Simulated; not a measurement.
# GeP+ (triplet): wave-function methods side by side at distance Ge1–P2 = 5.010 Å, cc-pVDZ

Aim: climb from Hartree-Fock through coupled cluster and multireference methods for GeP+ (triplet) at one geometry and basis, and see what each rung misses.

The runs use an electronic-structure code, Gaussian basis; cc-pVDZ, core rule «outside noble gas», up to 19 orbitals frozen.

To be run: UHF; CCSD(T) on ROHF; CCSD(T) on UHF; BCCD(T) on ROHF; CISD as a restricted active space (open shells left free, so some higher excitations enter); CCSDT(Q) on UHF; CCSDTQ on ROHF; CCSDTQ on UHF; CASSCF and MRCISD+Q, 4 electrons in 4 orbitals; CASSCF and NEVPT2, 4 electrons in 4 orbitals; CASSCF and MRCISD+Q, 8 electrons in 8 orbitals; CASSCF and NEVPT2, 8 electrons in 8 orbitals; Full CI; Full CI in the symmetry of the determinant.

7 further runs of the same task are left out: 4 for a known fault of the program, 3 that didn't finish. Runs told in other sessions of the task aren't counted.

### Step 1. What is computed

The geometry derives from a PBE0/def2-TZVP stationary point (not a proven minimum). One bond is set to the value named and the two fragments are kept rigid. No spin-orbit coupling is included. The filled d shell of Ge may be among the frozen orbitals whatever the setting's name suggests.

2 atoms, charge 1, spin multiplicity 3.

Atoms are counted from 1 here; the program's logs count them from 0.

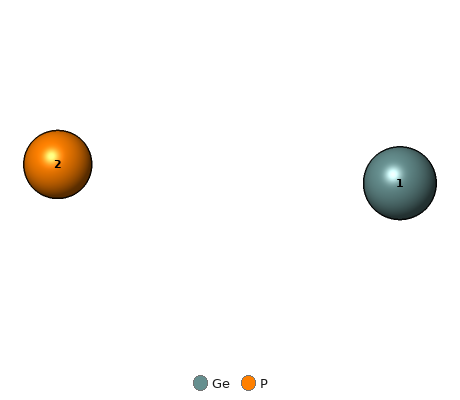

The geometry (germanium teal, phosphorus orange); atoms are numbered from 1 in the order of the file.

As a file:

```
Ge    0.00000    0.00000    0.00000
P     0.00000    0.00000    5.01000
```

In the tables R marks a restricted open-shell determinant and U an unrestricted one; 'pair' is the active space of 4 electrons in 4 orbitals; 'valence' is the active space of 8 electrons in 8 orbitals; energies count from the table's Hartree-Fock row.

### Step 2. UHF

File in.yaml:

```yaml
crystal:
  periodic: [false, false, false]
  atoms:
    - {symbol: Ge, position_ang: [0.000000, 0.000000, 0.000000]}
    - {symbol: P, position_ang: [0.000000, 0.000000, 5.010000]}
basis:
  gaussian: {orbitals: cc-pVDZ}
total_charge: 1
magnetization: {spin_polarized: true, initial_magnetization: 2}
hamiltonian: {xc: hf}
output: {orbitals: {seedname: orbitals}}
```

On the command line:

```bash
$ dft run in.yaml --threads 1 --pin off --events-out ev --progress --plain --max-ram 4096MiB --backend cpu
```

Log:

```text
Functional definition: HF
  name "HF"
  cite "Fock, Z. Phys. 61, 126 (1930) doi:10.1007/BF01340294"
  parent pbe
  exchange = exact_x
  correlation = 0
522 factors; integrals over basis functions are off by at most 1.5e-4 eV
mean field evaluation 1: about -65723.2120 eV, gradient 1.5e1 eV
mean field evaluation 2: about -65723.2324 eV, gradient 1.5e1 eV
mean field evaluation 4: about -65734.6977 eV, gradient 5.4e0 eV
mean field evaluation 8: about -65735.3164 eV, gradient 6.5e-1 eV
mean field evaluation 16: about -65735.3290 eV, gradient 1.4e-5 eV
mean field evaluation 32: about -65735.3170 eV, gradient 7.4e-7 eV
mean field evaluation 64: about -65732.7318 eV, gradient 1.1e1 eV
mean field evaluation 96: about -65734.3489 eV, gradient 2.9e0 eV
mean field evaluation 128: about -65734.4215 eV, gradient 1.9e-1 eV
mean field evaluation 160: about -65732.5145 eV, gradient 6.9e0 eV
mean field evaluation 192: about -65734.4176 eV, gradient 5.9e-1 eV
mean field evaluation 224: about -65735.3073 eV, gradient 5.8e-1 eV
mean field -65735.32896187 eV, -2415.7287823424 hartree, gradient 4.6e-6 eV, S^2 3.009334; 5 other end points of the search recorded, 0 dependent functions left out
reference -65735.32896187 eV, -2415.7287823424 hartree; 24, 22 occupied and 21, 23 virtual orbitals, 522 factors
Total energy: -65735.32896187 eV, -2415.7287823424 hartree
```

It took 2.7 s on 1 thread of AMD EPYC 7R13, shared host.

From the report: ⟨S²⟩ of the determinant 3.009 (pure triplet: 2.00). The determinant of HF (⟨S²⟩ 3.01) is far from a pure spin state, so its energy mixes those of several spin states; that is harmless only where they are near-degenerate.

### Step 3. CCSD(T) on ROHF

File in.yaml:

```yaml
crystal:
  periodic: [false, false, false]
  atoms:
    - {symbol: Ge, position_ang: [0.000000, 0.000000, 0.000000]}
    - {symbol: P, position_ang: [0.000000, 0.000000, 5.010000]}
basis:
  gaussian: {orbitals: cc-pVDZ}
total_charge: 1
magnetization: {spin_polarized: false, initial_magnetization: 2}
correlation: {method: ccsd_t, electrons: outside_noble_gas}
```

Same command.

Log, cut to the lines that bear on the results:

```text
Functional definition: HF
  name "HF"
  cite "Fock, Z. Phys. 61, 126 (1930) doi:10.1007/BF01340294"
  parent pbe
[...]
522 factors; integrals over basis functions are off by at most 1.5e-4 eV
[...]
mean field -65732.87536388 eV, -2415.6386142796 hartree, gradient 1.6e-6 eV, S^2 2.000000; 33 other end points of the search recorded, 0 dependent functions left out
[...]
determinant -65732.87536388 eV, -2415.6386142796 hartree, with singles and doubles -65736.89649031 eV, -2415.7863879499 hartree
determinant -65732.87063880 eV, -2415.6384406358 hartree, with singles and doubles -65736.89250966 eV, -2415.7862416639 hartree
determinant -65732.77982986 eV, -2415.6351034690 hartree, with singles and doubles -65736.82243464 eV, -2415.7836664544 hartree
determinant -65732.68154980 eV, -2415.6314917432 hartree, with singles and doubles -65736.71694884 eV, -2415.7797899228 hartree
[...]
determinant -65731.21038206 eV, -2415.5774273261 hartree, with singles and doubles -65737.58488170 eV, -2415.8116858672 hartree
determinant -65731.21038206 eV, -2415.5774273261 hartree, with singles and doubles -65738.78871881 eV, -2415.8559260649 hartree
unrestricted determinant -65735.32896187 eV, -2415.7287823424 hartree, S^2 3.0093
19 core orbitals not correlated: weight in the atoms' cores, before any rotation towards them, 1.000 or more for the frozen orbitals, at most 0.000 for the correlated occupied ones
reference -65732.23333351 eV, -2415.6150200985 hartree; 5, 3 occupied and 21, 23 virtual orbitals, 522 factors
second order -3.81884807 eV of doubles, -0.10953441 eV of singles
cycle   1  -6.54944394 eV  change    9.1e-7 eV  update   2.0e-6
[...]
cycle   5  -6.54943290 eV  change    1.8e-6 eV  update   6.8e-7
perturbative correction -0.09611339 eV, -0.0035321019 hartree
WARN: these amplitudes may be one of several solutions (largest doubles amplitude 0.14, level shift 4.14 eV)
Total energy: -65738.87887980 eV, -2415.8592394200 hartree
```

It took 19 s on 1 thread of AMD EPYC 7R13, shared host.

From the report: correlation -6.6455 eV; T1 0.409; largest double amplitude 0.14. The report flags that the cluster equations may have other roots.

### Step 4. CCSD(T) on UHF

in.yaml: that of step 3 with these lines changed.

```diff
@@ -8,3 +8,3 @@
 total_charge: 1
-magnetization: {spin_polarized: false, initial_magnetization: 2}
+magnetization: {spin_polarized: true, initial_magnetization: 2}
 correlation: {method: ccsd_t, electrons: outside_noble_gas}
```

Same command.

Log, cut to the lines that bear on the results:

```text
Functional definition: HF
  name "HF"
  cite "Fock, Z. Phys. 61, 126 (1930) doi:10.1007/BF01340294"
  parent pbe
[...]
522 factors; integrals over basis functions are off by at most 1.5e-4 eV
[...]
mean field -65735.32896187 eV, -2415.7287823424 hartree, gradient 2.8e-6 eV, S^2 3.009334; 27 other end points of the search recorded, 0 dependent functions left out
determinant -65735.32896187 eV, -2415.7287823424 hartree, with singles and doubles -65738.81782267 eV, -2415.8569956121 hartree
determinant -65735.31700535 eV, -2415.7283429485 hartree, with singles and doubles -65738.80767729 eV, -2415.8566227763 hartree
determinant -65734.45617244 eV, -2415.6967079223 hartree, with singles and doubles -65737.98625965 eV, -2415.8264362345 hartree
determinant -65734.44852963 eV, -2415.6964270545 hartree, with singles and doubles -65738.00550825 eV, -2415.8271436078 hartree
[...]
determinant -65732.72422208 eV, -2415.6330599209 hartree, with singles and doubles -65736.62514738 eV, -2415.7764162812 hartree
determinant -65732.71856978 eV, -2415.6328522026 hartree, with singles and doubles -65736.63440466 eV, -2415.7767564802 hartree
determinant -65735.32896187 eV, -2415.7287823424 hartree, with singles and doubles -65738.81744887 eV, -2415.8569818750 hartree
determinant -65735.31700535 eV, -2415.7283429485 hartree, with singles and doubles -65738.80738963 eV, -2415.8566122048 hartree
19 core orbitals not correlated: weight in the atoms' cores, before any rotation towards them, 1.000 or more for the frozen orbitals, at most 0.000 for the correlated occupied ones
reference -65735.32896187 eV, -2415.7287823424 hartree; 5, 3 occupied and 21, 23 virtual orbitals, 522 factors
second order -2.58459786 eV of doubles, -0.00000000 eV of singles
cycle   1  -3.48848757 eV  change   -5.7e-7 eV  update   4.5e-6
perturbative correction -0.04081916 eV, -0.0015000763 hartree
Total energy: -65738.85826859 eV, -2415.8584819723 hartree
```

Wall time 17 s (1 thread of AMD EPYC 7R13, shared host).

From the report: ⟨S²⟩ of the determinant 3.009 (pure triplet: 2.00); correlation -3.5293 eV; T1 0.007; largest double amplitude 0.10. The determinant of CCSD(T) (⟨S²⟩ 3.01) is far from a pure spin state, so its energy mixes those of several spin states; high orders of coupled cluster remove much of that, low ones don't.

### Step 5. BCCD(T) on ROHF

in.yaml: that of step 4 with these lines changed.

```diff
@@ -8,3 +8,3 @@
 total_charge: 1
-magnetization: {spin_polarized: true, initial_magnetization: 2}
-correlation: {method: ccsd_t, electrons: outside_noble_gas}
+magnetization: {spin_polarized: false, initial_magnetization: 2}
+correlation: {method: bccd_t, electrons: outside_noble_gas}
```

Same command.

Log, cut to the lines that bear on the results:

```text
Functional definition: HF
  name "HF"
  cite "Fock, Z. Phys. 61, 126 (1930) doi:10.1007/BF01340294"
  parent pbe
[...]
522 factors; integrals over basis functions are off by at most 1.5e-4 eV
[...]
mean field -65732.87536388 eV, -2415.6386142796 hartree, gradient 1.6e-6 eV, S^2 2.000000; 33 other end points of the search recorded, 0 dependent functions left out
[...]
determinant -65732.87536388 eV, -2415.6386142796 hartree, with singles and doubles -65736.89649031 eV, -2415.7863879499 hartree
determinant -65732.87063880 eV, -2415.6384406358 hartree, with singles and doubles -65736.89250966 eV, -2415.7862416639 hartree
determinant -65732.77982986 eV, -2415.6351034690 hartree, with singles and doubles -65736.82243464 eV, -2415.7836664544 hartree
determinant -65732.68154980 eV, -2415.6314917432 hartree, with singles and doubles -65736.71694884 eV, -2415.7797899228 hartree
[...]
determinant -65731.21038206 eV, -2415.5774273261 hartree, with singles and doubles -65737.58488170 eV, -2415.8116858672 hartree
determinant -65731.21038206 eV, -2415.5774273261 hartree, with singles and doubles -65738.78871881 eV, -2415.8559260649 hartree
unrestricted determinant -65735.32896187 eV, -2415.7287823424 hartree, S^2 3.0093
19 core orbitals not correlated: weight in the atoms' cores, before any rotation towards them, 1.000 or more for the frozen orbitals, at most 0.000 for the correlated occupied ones
reference -65732.23333351 eV, -2415.6150200985 hartree; 5, 3 occupied and 21, 23 virtual orbitals, 522 factors
second order -3.81884807 eV of doubles, -0.10953441 eV of singles
cycle   1  -7.13243502 eV  change   -5.8e-1 eV  update   1.7e-1
[...]
cycle  25  -6.56735260 eV  change    6.1e-6 eV  update   1.9e-6
perturbative correction -0.04166253 eV, -0.0015310697 hartree
WARN: these amplitudes may be one of several solutions (largest doubles amplitude 0.10, level shift 4.14 eV)
Total energy: -65738.84234865 eV, -2415.8578969250 hartree
```

Wall time 19 s (1 thread of AMD EPYC 7R13, shared host).

From the report: correlation -6.6090 eV; largest double amplitude 0.10. The report flags that the cluster equations may have other roots.

### Step 6. CISD as a restricted active space (open shells left free, so some higher excitations enter)

in.yaml: that of step 5 with these lines changed.

```diff
@@ -9,2 +9,2 @@
 magnetization: {spin_polarized: false, initial_magnetization: 2}
-correlation: {method: bccd_t, electrons: outside_noble_gas}
+correlation: {active_space: {ras: {orbitals: [3, 2, 21], electrons: 8, max_holes: 2, max_particles: 2}, fixed_orbitals: true}}
```

Launched as before.

Log, cut to the lines that bear on the results:

```text
Functional definition: HF
  name "HF"
  cite "Fock, Z. Phys. 61, 126 (1930) doi:10.1007/BF01340294"
  parent pbe
[...]
522 factors; integrals over basis functions are off by at most 1.5e-4 eV
[...]
mean field -65732.87536388 eV, -2415.6386142796 hartree, gradient 1.6e-6 eV, S^2 2.000000; 19 other end points of the search recorded, 0 dependent functions left out
reference -65732.87536388 eV, -2415.6386142796 hartree; 24, 22 occupied and 21, 23 virtual orbitals, 522 factors
state -65736.70589116 eV, -2415.7793835604 hartree
Total energy: -65736.70589116 eV, -2415.7793835604 hartree
```

It took 5.5 s on 1 thread of AMD EPYC 7R13, shared host.

From the report: 9,408 determinants.

### Step 7. CCSDT(Q) on UHF

File in.yaml:

```yaml
crystal:
  periodic: [false, false, false]
  atoms:
    - {symbol: Ge, position_ang: [0.000000, 0.000000, 0.000000]}
    - {symbol: P, position_ang: [0.000000, 0.000000, 5.010000]}
basis:
  gaussian: {orbitals: cc-pVDZ}
total_charge: 1
magnetization: {spin_polarized: true, initial_magnetization: 2}
correlation: {method: ccsdt_q, electrons: outside_noble_gas}
```

Launched as before.

Log, cut to the lines that bear on the results:

```text
Functional definition: HF
  name "HF"
  cite "Fock, Z. Phys. 61, 126 (1930) doi:10.1007/BF01340294"
  parent pbe
[...]
805 factors; integrals over basis functions are off by at most 1.2e-7 eV
[...]
mean field -65735.32896859 eV, -2415.7287825895 hartree, gradient 2.8e-6 eV, S^2 3.009334; 25 other end points of the search recorded, 0 dependent functions left out
determinant -65735.32896859 eV, -2415.7287825895 hartree, with singles and doubles -65738.81783134 eV, -2415.8569959307 hartree
determinant -65735.31701062 eV, -2415.7283431419 hartree, with singles and doubles -65738.80768424 eV, -2415.8566230314 hartree
determinant -65734.45618315 eV, -2415.6967083161 hartree, with singles and doubles -65737.98626153 eV, -2415.8264363038 hartree
determinant -65734.44854852 eV, -2415.6964277484 hartree, with singles and doubles -65738.00553340 eV, -2415.8271445317 hartree
[...]
determinant -65732.71857949 eV, -2415.6328525595 hartree, with singles and doubles -65736.63421446 eV, -2415.7767494902 hartree
determinant -65735.32896859 eV, -2415.7287825895 hartree, with singles and doubles -65738.81745743 eV, -2415.8569821895 hartree
determinant -65735.31701062 eV, -2415.7283431419 hartree, with singles and doubles -65738.80739665 eV, -2415.8566124629 hartree
19 core orbitals not correlated: weight in the atoms' cores, before any rotation towards them, 1.000 or more for the frozen orbitals, at most 0.000 for the correlated occupied ones
reference -65735.32896859 eV, -2415.7287825895 hartree; 5, 3 occupied and 21, 23 virtual orbitals, 805 factors
second order -2.58459985 eV of doubles, -0.00000000 eV of singles
cycle   1  -3.22873716 eV  change   -6.4e-1 eV  update   6.9e-2
[...]
cycle  57  -3.54252812 eV  change    3.7e-9 eV  update   8.2e-7
perturbative correction -0.00216132 eV, -0.0000794269 hartree
Total energy: -65738.87365803 eV, -2415.8590475238 hartree
```

It took 31 s on 1 thread of AMD EPYC 7R13, shared host.

From the report: ⟨S²⟩ of the determinant 3.009 (pure triplet: 2.00); correlation -3.5447 eV; T1 0.007; largest double amplitude 0.10. The determinant of CCSDT(Q) (⟨S²⟩ 3.01) is far from a pure spin state, so its energy mixes those of several spin states; high orders of coupled cluster remove much of that, low ones don't.

### Step 8. CCSDTQ on ROHF

in.yaml: that of step 7 with these lines changed.

```diff
@@ -8,3 +8,3 @@
 total_charge: 1
-magnetization: {spin_polarized: true, initial_magnetization: 2}
-correlation: {method: ccsdt_q, electrons: outside_noble_gas}
+magnetization: {spin_polarized: false, initial_magnetization: 2}
+correlation: {method: ccsdtq, electrons: outside_noble_gas}
```

On the command line:

```bash
$ dft run in.yaml --threads 2 --pin off --events-out ev --progress --plain --max-ram 24576MiB --backend cuda --devices 0, --max-vram 18GiB
```

Log, cut to the lines that bear on the results:

```text
Functional definition: HF
  name "HF"
  cite "Fock, Z. Phys. 61, 126 (1930) doi:10.1007/BF01340294"
  parent pbe
[...]
805 factors; integrals over basis functions are off by at most 1.2e-7 eV
[...]
mean field -65732.87538105 eV, -2415.6386149105 hartree, gradient 1.2e-6 eV, S^2 2.000000; 33 other end points of the search recorded, 0 dependent functions left out
[...]
determinant -65732.87538105 eV, -2415.6386149105 hartree, with singles and doubles -65736.89651788 eV, -2415.7863889631 hartree
determinant -65732.87065685 eV, -2415.6384412991 hartree, with singles and doubles -65736.89253838 eV, -2415.7862427195 hartree
determinant -65732.77984488 eV, -2415.6351040208 hartree, with singles and doubles -65736.82256749 eV, -2415.7836713367 hartree
determinant -65732.68156668 eV, -2415.6314923636 hartree, with singles and doubles -65736.71696544 eV, -2415.7797905329 hartree
[...]
determinant -65731.46939131 eV, -2415.5869457406 hartree, with singles and doubles -65738.80978483 eV, -2415.8567002268 hartree
determinant -65731.21039738 eV, -2415.5774278893 hartree, with singles and doubles -65737.58489657 eV, -2415.8116864135 hartree
determinant -65731.21039738 eV, -2415.5774278893 hartree, with singles and doubles -65738.78873202 eV, -2415.8559265503 hartree
unrestricted determinant -65735.32896859 eV, -2415.7287825895 hartree, S^2 3.0093
19 core orbitals not correlated: weight in the atoms' cores, before any rotation towards them, 1.000 or more for the frozen orbitals, at most 0.000 for the correlated occupied ones
reference -65732.23336496 eV, -2415.6150212544 hartree; 5, 3 occupied and 21, 23 virtual orbitals, 805 factors
second order -3.81884427 eV of doubles, -0.10953243 eV of singles
cycle   1  -6.54941782 eV  change    4.6e-6 eV  update   3.4e-2
[...]
cycle 102  -6.62848211 eV  change   -6.1e-8 eV  update   2.0e-7
WARN: these amplitudes may be one of several solutions (largest doubles amplitude 0.89, level shift 4.14 eV)
Total energy: -65738.86184707 eV, -2415.8586134788 hartree
```

It took 48 s on 1 × H100 (card shared with other runs) with 2 threads of AMD EPYC 7R13, shared host; peak host memory 0.87 GiB.

From the report: correlation -6.6285 eV; T1 0.243; largest double amplitude 0.89. The report flags that the cluster equations may have other roots.

### Step 9. CCSDTQ on UHF

in.yaml: that of step 8 with these lines changed.

```diff
@@ -8,3 +8,3 @@
 total_charge: 1
-magnetization: {spin_polarized: false, initial_magnetization: 2}
+magnetization: {spin_polarized: true, initial_magnetization: 2}
 correlation: {method: ccsdtq, electrons: outside_noble_gas}
```

Launched as before.

Log, cut to the lines that bear on the results:

```text
Functional definition: HF
  name "HF"
  cite "Fock, Z. Phys. 61, 126 (1930) doi:10.1007/BF01340294"
  parent pbe
[...]
805 factors; integrals over basis functions are off by at most 1.2e-7 eV
[...]
mean field -65735.32896859 eV, -2415.7287825895 hartree, gradient 2.8e-6 eV, S^2 3.009334; 27 other end points of the search recorded, 0 dependent functions left out
determinant -65735.32896859 eV, -2415.7287825895 hartree, with singles and doubles -65738.81783003 eV, -2415.8569958823 hartree
determinant -65735.31701062 eV, -2415.7283431419 hartree, with singles and doubles -65738.80768350 eV, -2415.8566230045 hartree
determinant -65734.45618318 eV, -2415.6967083171 hartree, with singles and doubles -65737.98626849 eV, -2415.8264365594 hartree
determinant -65734.45614195 eV, -2415.6967068018 hartree, with singles and doubles -65737.98102156 eV, -2415.8262437385 hartree
[...]
determinant -65732.72423168 eV, -2415.6330602734 hartree, with singles and doubles -65736.62516740 eV, -2415.7764170172 hartree
determinant -65732.71857951 eV, -2415.6328525600 hartree, with singles and doubles -65736.63421061 eV, -2415.7767493488 hartree
determinant -65735.32896859 eV, -2415.7287825895 hartree, with singles and doubles -65738.81745604 eV, -2415.8569821385 hartree
determinant -65735.31701062 eV, -2415.7283431419 hartree, with singles and doubles -65738.80739585 eV, -2415.8566124335 hartree
19 core orbitals not correlated: weight in the atoms' cores, before any rotation towards them, 1.000 or more for the frozen orbitals, at most 0.000 for the correlated occupied ones
reference -65735.32896859 eV, -2415.7287825895 hartree; 5, 3 occupied and 21, 23 virtual orbitals, 805 factors
second order -2.58459985 eV of doubles, -0.00000000 eV of singles
cycle   1  -3.22873810 eV  change   -6.4e-1 eV  update   6.9e-2
[...]
cycle  62  -3.54543924 eV  change   2.3e-10 eV  update   7.4e-7
Total energy: -65738.87440783 eV, -2415.8590750783 hartree
```

Run time: 36 s. Hardware: 1 × H100 (card shared with other runs) with 2 threads of AMD EPYC 7R13, shared host; peak host memory 0.86 GiB.

From the report: ⟨S²⟩ of the determinant 3.009 (pure triplet: 2.00); correlation -3.5454 eV; T1 0.007; largest double amplitude 0.10. The determinant of CCSDTQ (⟨S²⟩ 3.01) is far from a pure spin state, so its energy mixes those of several spin states; high orders of coupled cluster remove much of that, low ones don't.

(Part 1 of 2 ends here.)
